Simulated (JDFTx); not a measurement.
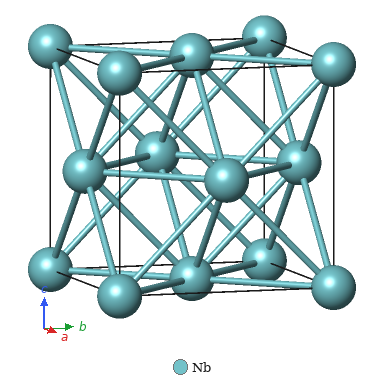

System: Nb, space group Fm-3m (No. 225). The picture shows the conventional cell.

The given structure:
```yaml
crystal:
  lattice:
    - [0.00000, 2.11500, 2.11500]
    - [2.11500, 0.00000, 2.11500]
    - [2.11500, 2.11500, 0.00000]
  atoms:
    - { symbol: Nb, position: [0.00000, 0.00000, 0.00000] }
```

Calculation (JDFTx 1.7.0 (patched build)): plane-wave DFT, no spin polarisation; energies at scaled volumes of the given cell, shape and fractions fixed, counted from the fit's minimum, third-order Birch-Murnaghan fit. Level: PBEsol.

```
       setting                                value
        k mesh                             11×11×11
   occupations                          Fermi–Dirac
smearing width                              0.05 eV
    potentials  PseudoDojo SR PBEsol 0.4.1 standard
   wave cutoff                              1116 eV
density cutoff                              4463 eV
```

What does the calculation give for the energy against volume? The volume takes the values 17.79, 18.16, 18.54, 18.92, 19.30, 19.68, 20.06 Å³/atom.

A third-order Birch–Murnaghan fit gives V0 = 18.10 Å³/atom, B0 = 178 GPa and B′ = 4.0. The energy is 3.04 meV/atom at volume 17.79 Å³/atom and 98.93 meV/atom at 20.06 Å³/atom; the lowest computed point is at volume 18.16 Å³/atom (0.14 meV/atom).

```csv
volume (Å³/atom),energy (meV/atom)
17.79,3.04
18.16,0.14
18.54,5.85
18.92,19.30
19.30,39.76
19.68,66.51
20.06,98.93
```

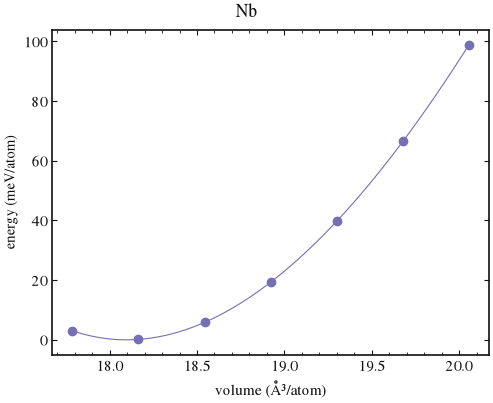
